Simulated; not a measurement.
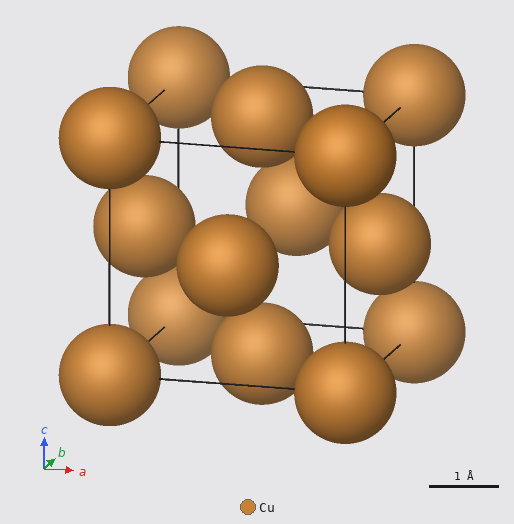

Crystal structure, spheres-only style, seen slightly off an axis. The box is the conventional unit cell; atoms on or close to its faces, edges and corners are drawn wherever they repeat.

The cell is given by a = 3.576 Å, b = 3.576 Å, c = 3.576 Å, α = 90.00°, β = 90.00°, γ = 90.00°.

### What is the number of atoms per cell?

4 (copper), counting shared atoms by their share.

### What kind of lattice is this?

Face-centred cubic.

### Which space group does it belong to?

Fm-3m (No. 225), with Cu on 4a.

### Structure type?

Face-centred cubic (Cu type).

Its origin is a structure as deposited in the Crystallography Open Database. Earlier steps of the study may have refined or changed the cell and positions. A calculation with the program used it as input.

The run behind this took 2.3 s on 4 threads (processor not recorded). The program was a development build.
